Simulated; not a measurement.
# How the lattice of Ac takes up heat

Ac in the cubic space group Fm3̄m; a = 5.311 Å. The phonons behind the curve were computed with LDA by linear response on a 4 × 4 × 4 mesh of wavevectors.

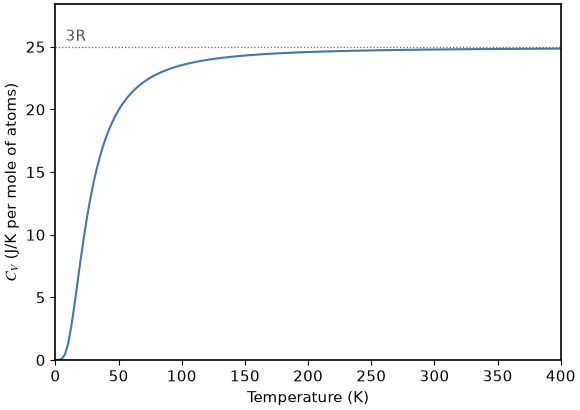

At 300 K the heat capacity is 24.8 J/K per mole of atoms, 99 % of the classical 3R = 24.9. It passes half of the classical value at 27 K. The highest phonon frequency is 98 cm⁻¹, which corresponds to 141 K: far below that temperature the stiffest modes are hardly excited. All of this is harmonic, at constant volume.

Measured cost: 3.6 min on 8 threads of Intel Xeon 6975P-C (Granite Rapids), shared host (DFPT phonons, LDA, Ac, 1 atom, k-mesh 12×12×12, cutoff 1523.8 eV, q-mesh 4×4×4).
